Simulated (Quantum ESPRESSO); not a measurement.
Relaxation of cell and atoms of CaAu$_{5}$S (part 1 of 2)

The run: relaxation of cell and atoms of CaAu$_{5}$S (I-4m2, 7 atoms in the cell). Method and program: Kohn-Sham DFT of a periodic cell, PBE with D3, GBRV 1.5 LDA, no spin polarisation (Quantum ESPRESSO 7.5).

The structure was made by swapping elements on the sites of another compound; it need not be a known phase.

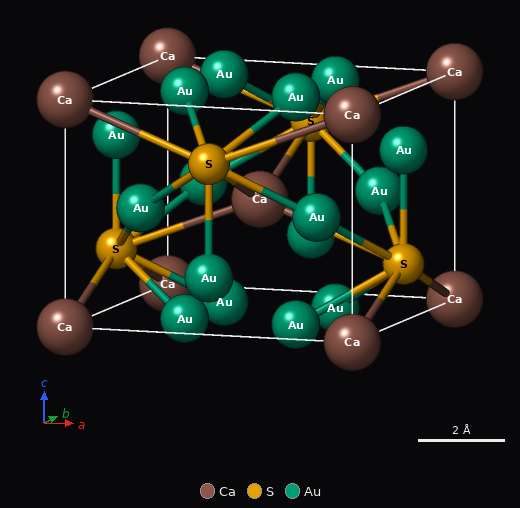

*The structure as given in the input (ball-and-stick view of the cell 2 times as large as that of the calculation, set on its symmetry axes, seen slightly off an axis). An atom can appear more than once, as a periodic image.*

## Input file
```
&CONTROL
  calculation = 'vc-relax'
  prefix = 'pwscf'
  outdir = './tmp'
  pseudo_dir = './pseudo'
  tprnfor = .true.
  tstress = .true.
  disk_io = 'low'
  nstep = 40
  forc_conv_thr = 0.0004
  etot_conv_thr = 1d-05
/
&SYSTEM
  ibrav = 0
  A = 5.73149569
  nat = 7
  ntyp = 3
  ecutwfc = 45
  ecutrho = 360
  nbnd = 47
  input_dft = 'pbe'
  occupations = 'smearing'
  smearing = 'fd'
  degauss = 0.00367493
  vdw_corr = 'grimme-d3'
  dftd3_version = 3
/
&ELECTRONS
  conv_thr = 1.4d-09
  electron_maxstep = 120
  mixing_beta = 0.5
/
&IONS
  ion_dynamics = 'bfgs'
/
&CELL
  cell_dynamics = 'bfgs'
  press = 0
  press_conv_thr = 0.3
/
ATOMIC_SPECIES
Ca    40.0780 ca_lda_v1.uspp.F.UPF
S     32.0600 s_lda_v1.4.uspp.F.UPF
Au   196.9666 au_lda_v1.uspp.F.UPF
CELL_PARAMETERS alat
  -0.6237583649    0.6237583649    0.4710106220
   0.6237583649   -0.6237583649    0.4710106220
   0.6237583649    0.6237583649   -0.4710106220
ATOMIC_POSITIONS alat
Ca     0.0000000000    0.0000000000    0.0000000000
S      0.6237583649    0.0000000000    0.2355053110
Au     0.2415137373    0.2415137373    0.4710106220
Au     0.3822446276    0.3822446276    0.0000000000
Au     0.2415137373   -0.2415137373    0.4710106220
Au    -0.2415137373    0.2415137373    0.4710106220
Au     0.0000000000    0.6237583649    0.2355053110
K_POINTS automatic
3 3 3 0 0 0
```

Run on 1 thread of AMD EPYC (Zen 5), 16 GiB of memory available, shared host.

Launch command:
```bash
OMP_NUM_THREADS=1 pw.x -in pw.in > pw.out
```

## The program's output
```
This program is part of the open-source Quantum ESPRESSO suite
     for quantum simulation of materials; please cite
         "P. Giannozzi et al., J. Phys.:Condens. Matter 21 395502 (2009);
         "P. Giannozzi et al., J. Phys.:Condens. Matter 29 465901 (2017);
         "P. Giannozzi et al., J. Chem. Phys. 152 154105 (2020);
          URL
     in publications or presentations arising from this work. More details at

     IMPORTANT: XC functional enforced from input :
     Exchange-correlation= PBE
                           (   1   4   3   4   0   0   0)
     Any further DFT definition will be discarded
     Please, verify this is what you really want

     Message from routine setup:
     using ibrav=0 with symmetry is DISCOURAGED, use correct ibrav instead

     G-vector sticks info
     --------------------
     sticks:   dense  smooth     PW     G-vecs:    dense   smooth      PW
     Sum        2791    1397    395               107359    37997    5695

     Using Slab Decomposition

     bravais-lattice index     =            0
     lattice parameter (alat)  =      10.8310  a.u.
     unit-cell volume          =     931.3737 (a.u.)^3
     number of atoms/cell      =            7
     number of atomic types    =            3
     number of electrons       =        71.00
     number of Kohn-Sham states=           47
     kinetic-energy cutoff     =      45.0000  Ry
     charge density cutoff     =     360.0000  Ry
     scf convergence threshold =      1.4E-09
     mixing beta               =       0.5000
     number of iterations used =            8  plain     mixing
     energy convergence thresh.=      1.0E-05
     force convergence thresh. =      4.0E-04
     press convergence thresh. =      3.0E-01
     Exchange-correlation= PBE
                           (   1   4   3   4   0   0   0)
     nstep                     =           40

     celldm(1)=  10.830957  celldm(2)=   0.000000  celldm(3)=   0.000000
     celldm(4)=   0.000000  celldm(5)=   0.000000  celldm(6)=   0.000000

     crystal axes: (cart. coord. in units of alat)
               a(1) = (  -0.623758   0.623758   0.471011 )
               a(2) = (   0.623758  -0.623758   0.471011 )
               a(3) = (   0.623758   0.623758  -0.471011 )

     reciprocal axes: (cart. coord. in units 2 pi/alat)
               b(1) = (  0.000000  0.801592  1.061547 )
               b(2) = (  0.801592  0.000000  1.061547 )
               b(3) = (  0.801592  0.801592  0.000000 )

     PseudoPot. # 1 for Ca read from file:
     ca_lda_v1.uspp.F.UPF
     Pseudo is Ultrasoft + core correction, Zval = 10.0
     Generated by new atomic code, or converted to UPF format
     Using radial grid of  845 points,  6 beta functions with:
                l(1) =   0
                l(2) =   0
                l(3) =   1
                l(4) =   1
                l(5) =   2
                l(6) =   2
     Q(r) pseudized with  8 coefficients,  rinner =    1.500   1.500   1.500
                                                       1.500   1.500

     PseudoPot. # 2 for S  read from file:
     s_lda_v1.4.uspp.F.UPF
     Pseudo is Ultrasoft + core correction, Zval =  6.0
     Generated by new atomic code, or converted to UPF format
     Using radial grid of  907 points,  6 beta functions with:
                l(1) =   0
                l(2) =   0
                l(3) =   1
                l(4) =   1
                l(5) =   2
                l(6) =   2
     Q(r) pseudized with  8 coefficients,  rinner =    1.300   1.300   1.300
                                                       1.300   1.300

     PseudoPot. # 3 for Au read from file:
     au_lda_v1.uspp.F.UPF
     Pseudo is Ultrasoft + core correction, Zval = 11.0
     Generated by new atomic code, or converted to UPF format
     Using radial grid of  985 points,  7 beta functions with:
                l(1) =   0
                l(2) =   0
                l(3) =   1
                l(4) =   1
                l(5) =   2
                l(6) =   2
                l(7) =   3
     Q(r) pseudized with  6 coefficients,  rinner =    1.900   1.900   1.900
                                                       1.900   1.900   1.900
                                                       1.900

     atomic species   valence    mass     pseudopotential
     Ca               10.00    40.07800     Ca( 1.00)
     S                 6.00    32.06000     S ( 1.00)
     Au               11.00   196.96660     Au( 1.00)

      8 Sym. Ops. (no inversion) found

   Cartesian axes

     site n.     atom                  positions (alat units)
         1        Ca     tau(   1) = (   0.0000000   0.0000000   0.0000000  )
         2        S      tau(   2) = (   0.6237584   0.0000000   0.2355053  )
         3        Au     tau(   3) = (   0.2415137   0.2415137   0.4710106  )
         4        Au     tau(   4) = (   0.3822446   0.3822446   0.0000000  )
         5        Au     tau(   5) = (   0.2415137  -0.2415137   0.4710106  )
         6        Au     tau(   6) = (  -0.2415137   0.2415137   0.4710106  )
         7        Au     tau(   7) = (   0.0000000   0.6237584   0.2355053  )

     --------------------------------------------
     DFT-D3 Dispersion Correction (3-body terms):
     --------------------------------------------
       Reference C6 values for interpolation:

         atom   Coordination number   C6
         S          0.000           268.01
         S          0.995           261.99
         S          1.990           251.62
         Ca         0.000          4705.37
         Ca         0.983          3050.38
         Ca         1.935           686.67
         Au         0.000           684.71
         Au         0.985           634.31

       Values used:

         atom   Coordination number  R0_AB[au]  C6      C8
         Ca        11.490            3.877    686.67 103151.01
         S          5.518            3.128    251.62  12327.25
         Au         7.457            3.077    634.31  61970.00
         Au         7.457            3.077    634.31  61970.00
         Au         7.457            3.077    634.31  61970.00
         Au         7.457            3.077    634.31  61970.00
         Au         7.512            3.077    634.31  61970.00

         Molecular C6 ( Ry / a.u.^6 ) =     28033.80

     number of k points=     6  Fermi-Dirac smearing, width (Ry)=  0.0037
                       cart. coord. in units 2pi/alat
        k(    1) = (   0.0000000   0.0000000   0.0000000), wk =   0.0740741
        k(    2) = (   0.2671975   0.2671975   0.0000000), wk =   0.2962963
        k(    3) = (   0.2671975   0.0000000   0.3538491), wk =   0.5925926
        k(    4) = (   0.5343950   0.2671975   0.3538491), wk =   0.5925926
        k(    5) = (  -0.0000000  -0.0000000   0.7076981), wk =   0.1481481
        k(    6) = (  -0.0000000   0.5343950  -0.0000000), wk =   0.2962963

     Dense  grid:   107359 G-vectors     FFT dimensions: (  72,  72,  72)

     Smooth grid:    37997 G-vectors     FFT dimensions: (  48,  48,  48)

     Check: negative core charge=   -0.000002

     Initial potential from superposition of free atoms

     starting charge      70.9948, renormalised to      71.0000
     Starting wfcs are   59 randomized atomic wfcs

     Self-consistent Calculation

     iteration #  1     ecut=    45.00 Ry     beta= 0.50
     Davidson diagonalization with overlap
     ethr =  1.00E-02,  avg # of iterations =  2.2

     Threshold (ethr) on eigenvalues was too large:
     Diagonalizing with lowered threshold

     Davidson diagonalization with overlap
     ethr =  6.82E-04,  avg # of iterations =  1.8

     total energy              =    -676.66644027 Ry
     estimated scf accuracy    <       0.53949823 Ry

     iteration #  2     ecut=    45.00 Ry     beta= 0.50
     Davidson diagonalization with overlap
     ethr =  7.60E-04,  avg # of iterations =  2.5

     total energy              =    -676.83161201 Ry
     estimated scf accuracy    <       0.35758656 Ry

     iteration #  3     ecut=    45.00 Ry     beta= 0.50
     Davidson diagonalization with overlap
     ethr =  5.04E-04,  avg # of iterations =  2.0

     total energy              =    -676.88781718 Ry
     estimated scf accuracy    <       0.02877210 Ry

     iteration #  4     ecut=    45.00 Ry     beta= 0.50
     Davidson diagonalization with overlap
     ethr =  4.05E-05,  avg # of iterations =  5.7

     total energy              =    -676.89320409 Ry
     estimated scf accuracy    <       0.00233030 Ry

     iteration #  5     ecut=    45.00 Ry     beta= 0.50
     Davidson diagonalization with overlap
     ethr =  3.28E-06,  avg # of iterations =  5.3

     total energy              =    -676.89360054 Ry
     estimated scf accuracy    <       0.00091374 Ry

     iteration #  6     ecut=    45.00 Ry     beta= 0.50
     Davidson diagonalization with overlap
     ethr =  1.29E-06,  avg # of iterations =  2.0

     total energy              =    -676.89365543 Ry
     estimated scf accuracy    <       0.00034612 Ry

     iteration #  7     ecut=    45.00 Ry     beta= 0.50
     Davidson diagonalization with overlap
     ethr =  4.87E-07,  avg # of iterations =  1.8

     total energy              =    -676.89369968 Ry
     estimated scf accuracy    <       0.00001022 Ry

     iteration #  8     ecut=    45.00 Ry     beta= 0.50
     Davidson diagonalization with overlap
     ethr =  1.44E-08,  avg # of iterations =  5.3

     total energy              =    -676.89370950 Ry
     estimated scf accuracy    <       0.00000576 Ry

     iteration #  9     ecut=    45.00 Ry     beta= 0.50
     Davidson diagonalization with overlap
     ethr =  8.11E-09,  avg # of iterations =  2.0

     total energy              =    -676.89371017 Ry
     estimated scf accuracy    <       0.00000039 Ry

     iteration # 10     ecut=    45.00 Ry     beta= 0.50
     Davidson diagonalization with overlap
     ethr =  5.53E-10,  avg # of iterations =  4.5

     total energy              =    -676.89371037 Ry
     estimated scf accuracy    <       0.00000002 Ry

[... 108 further cycles ...]
     iteration #  8     ecut=    45.00 Ry     beta= 0.50
     Davidson diagonalization with overlap
     ethr =  4.85E-09,  avg # of iterations =  5.0

     total energy              =    -676.89881018 Ry
     estimated scf accuracy    <       0.00000356 Ry

     iteration #  9     ecut=    45.00 Ry     beta= 0.50
     Davidson diagonalization with overlap
     ethr =  4.85E-09,  avg # of iterations =  1.0

     total energy              =    -676.89880933 Ry
     estimated scf accuracy    <       0.00000222 Ry

     iteration # 10     ecut=    45.00 Ry     beta= 0.50
     Davidson diagonalization with overlap
     ethr =  3.13E-09,  avg # of iterations =  2.0

     total energy              =    -676.89880978 Ry
     estimated scf accuracy    <       0.00000002 Ry
```

Time and hardware: the PBE+D3 cell relaxation behind this (7 atoms in its input) took 10 min of wall time on one thread of AMD EPYC 9R45 (Zen 5). The machine was shared with other jobs.
